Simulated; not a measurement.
# Band structure of InPd

InPd, cubic, space group Pm3̄m (No. 221), with a = 3.272 Å. These bands were calculated with the PBEsol functional and spin–orbit coupling (a plane-wave cutoff of 420 eV and 12 × 12 × 12 k-points). Zero is the Fermi level.

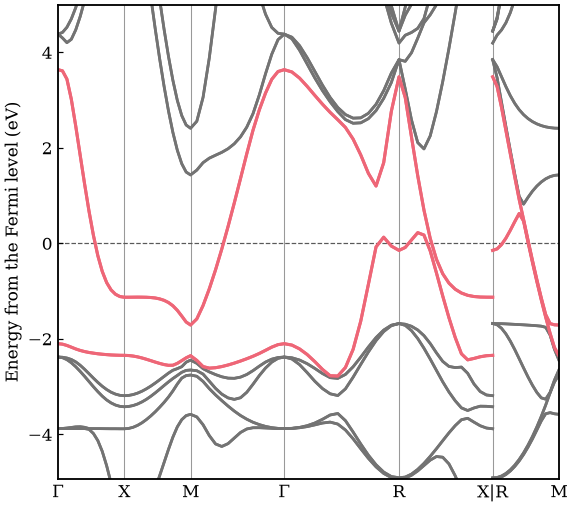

Two bands cross the Fermi level on these lines, each for both spins, so there is no gap. The lowest of them runs from −2.78 eV between Γ and R (about 47 % of the way from Γ) to 0.62 eV between R and M (about 40 % of the way from R). Another, higher up, runs from −1.71 eV at M to 3.64 eV at Γ.

Run time: 25 s on 4 threads of AMD EPYC 9B14 (Zen 4), shared host (SCF, bands and DOS, PBEsol, spin-orbit, InPd, 2 atoms, k-mesh 12×12×12, cutoff 420 eV, dense mesh 20×20×20).
